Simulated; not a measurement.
# Energy of Cu along a strain of the cell

System: Cu (Fmmm, 1 atom in the cell).
Method: Kohn-Sham DFT of a periodic cell, PBEsol, built-in PAW, no spin polarisation.

The 5 runs differ only in the geometry, by a strain of the cell at fixed fractional positions. Against run 3, the strain is εxy = η. The structure derives from a Materials Project entry.

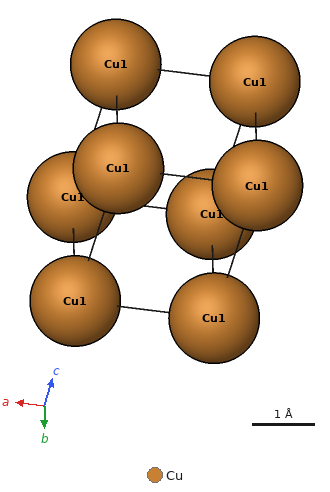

Figure 1. The structure of run 3 (spheres-only view of the cell of the calculation, seen at an oblique angle; atoms are numbered from 1 in the order of the input).

### Input of run 3
```yaml
crystal:
  lattice:
    - [-1.4500072866, 1.4500072866, 1.37608145]
    - [1.4500072866, -1.4500072866, 1.37608145]
    - [1.4355793534, 1.4355793534, -1.37608145]
  atoms:
    - { symbol: Cu, position: [0.0, 0.0, 0.0] }
hamiltonian:
  xc: pbesol
  pseudopotentials: { kind: paw }
kpoints:
  mp_grid: { grid: [11, 11, 11] }
scf:
  occupations: { method: fermi_dirac, width: 0.05 }
output:
  forces: true
  stress: true
  eigenvalues: true
```

Command:
```bash
dft run input.yaml --threads 2 --pin off --max-ram 5632MiB --backend cpu --events-out ev --progress --plain --runs-dir out
```

Run 4 differs from it as follows:
```diff
-    - [-1.4500072866, 1.4500072866, 1.37608145]
-    - [1.4500072866, -1.4500072866, 1.37608145]
-    - [1.4355793534, 1.4355793534, -1.37608145]
+    - [-1.44279332, 1.44279332, 1.37608145]
+    - [1.44279332, -1.44279332, 1.37608145]
+    - [1.44279332, 1.44279332, -1.37608145]
```

### Results, with one run withheld

| run | strain parameter η (%) | free energy per atom, from the lowest run given (meV) | pressure (GPa) |
| --- | --- | --- | --- |
| 1 | −1.5000 | 6.40 | −0.97 |
| 2 | −0.5000 | 1.28 | −1.18 |
| 3 | 0.0000 | 0.00 | −1.22 |
| 4 | 0.5000 | ? | ? |
| 5 | 2.5001 | 6.40 | −0.97 |

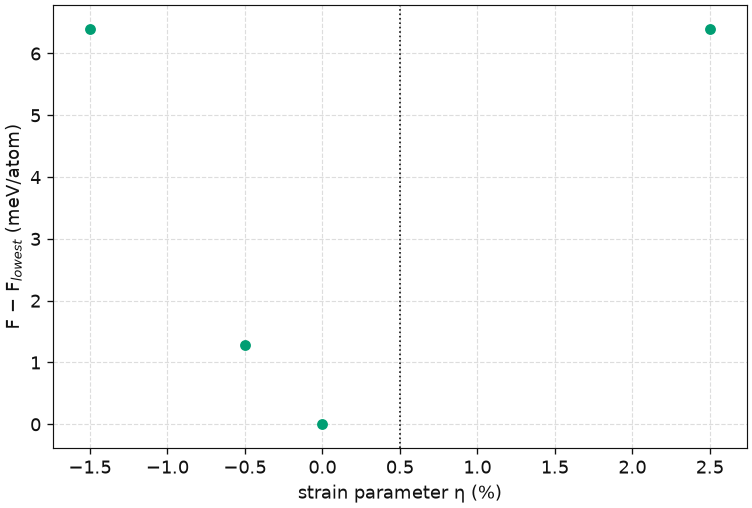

Figure 2. Free energy per atom of the runs given; the dotted line marks run 4.

Fit the runs given and predict run 4.

A quadratic polynomial in the coordinate, fitted to the 4 runs given, misses them by under 0.01 meV per atom. With x = η − 0.1250, it reads F = −0.1867 − 1.2801 x + 1.7066 x² (meV per atom). At run 4 it gives −0.43 meV per atom, and the run itself gives −0.43. The fit has its minimum at η = 0.5000 %.

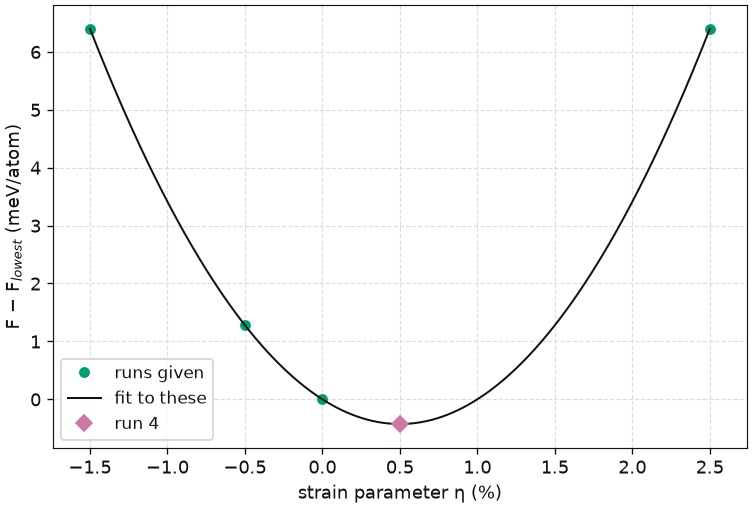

Figure 3. The fit and the withheld run.

### Output, shortened to warnings, some set-up lines, iterations and results (run 4)
```
Basis set: ecut = 420 eV, 225 PW (Γ), exchange–correlation on 36×36×36 points (8 copies of the dense FFT grid, shifted against one another)
Symmetry: 16 space group operations
k-points: 126 of 1331
Initial density: superposition of atomic densities (neutral atoms: chi_scale 0, normalization atom), corrected by the library's trained network
[...]
SCF iter   1: F=—  HF=-6588.746359 eV  |F-HF|=—  |Δ(HF+E_count)|=         —  Δρ=2.00e-2  dr2=2.34e-2  ethr=1.77e-3  ⟨swp⟩=5.4  Hψ=8905  notcnv=0
SCF iter   2: F=—  HF=-6588.740864 eV  |F-HF|=—  |Δ(HF+E_count)|=   5.50e-3  Δρ=1.01e-3  dr2=4.77e-5  ethr=1.23e-4  ⟨swp⟩=2.8  Hψ=3835  notcnv=0  defer=36
SCF iter   3: F=—  HF=-6588.740863 eV  |F-HF|=—  |Δ(HF+E_count)|=   1.18e-7  Δρ=9.62e-4  dr2=3.75e-5  ethr=2.51e-7  ⟨swp⟩=2.0  Hψ=2930  notcnv=0  defer=36
SCF iter   4: F=—  HF=-6588.740892 eV  |F-HF|=—  |Δ(HF+E_count)|=   2.84e-5  Δρ=6.88e-5  dr2=2.01e-7  ethr=1.98e-7  ⟨swp⟩=1.0  Hψ=1728  notcnv=0  defer=36
SCF iter   5: F=-6588.740892 eV  HF=-6588.740892 eV  |F-HF|=9.91e-11  |Δ(HF+E_count)|=   1.97e-7  Δρ=3.32e-6  dr2=5.55e-10  ethr=1.06e-9  ⟨swp⟩=2.3  Hψ=2611  notcnv=0  …
SCF iter   6: F=-6588.740892 eV  HF=-6588.740892 eV  |F-HF|=1.82e-12  |Δ(HF+E_count)|=  4.82e-10  Δρ=1.09e-7  dr2=7.12e-13  ethr=2.92e-12  ⟨swp⟩=2.2  Hψ=5615  notcnv=0
SCF 1 converged in 6 iterations: F = -6588.740892 eV  dr2 = 7.12e-13
SCF converged after 6 iterations
Free energy (F): -6588.740892 eV
Harris-Foulkes:  -6588.740892 eV  (|F-HF|=1.82e-12)
Internal energy: -6588.738089 eV  (E = F + TS)
E sigma→0 (E₀):  -6588.739490 eV
Entropy (-TS):   -0.002803 eV (-2.803 meV/atom)
Fermi energy:    17.185193 eV
--- Per-component energies (eV) ---
  E_band       = -350.015342
  E_kinetic    = 300.515079
  E_local      = -3993.997017  (includes V_loc(G=0)·N_el)
  E_nonlocal   = 391.527497
  E_hartree    = 1758.421119
  E_xc         = -89.251756
  E_vxc        = -115.690309  (∫ρ·V_xc dr)
  E_paw        = -1626.224818  (= ΣΔE_a)
  E_vpaw       = -449.213054  (= ΣTr[D̂ρ^β])
  E_aug_tail   = 0.000255  (compensation charges beyond the density's cutoff)
  E_ewald      = -3329.934651
  E_core_change = 0.206202  (= ΣΔE_core)
  E_smearing   = -0.002803  (= −TS)
  E_closure    = -0.000000  (closes the sum)
  Σ components = -6588.740892   (vs F -6588.740892, Δ=0.00e0)
--- Forces (eV/Å), atoms counted from 1 ---
  atom   1  Cu     0.00000000     0.00000000    -0.00000000
  max |Σ_I F_I| component: 1.48e-31 eV/Å
--- Stress (GPa, compression-positive) ---
       -1.047726       0.000000       0.000000
        0.000000      -1.047726       0.000000
        0.000000       0.000000      -1.608554
  P = ⅓ Tr σ = -1.2347 GPa (-12.347 kbar)
```

Run times: 5 timed runs behind this (PBEsol single point) needed 0.67 to 1.4 s of wall time each (median 1.2 s), on 2 threads of Intel Xeon 6975P-C (Granite Rapids). The hosts were shared, and the program was a development build.
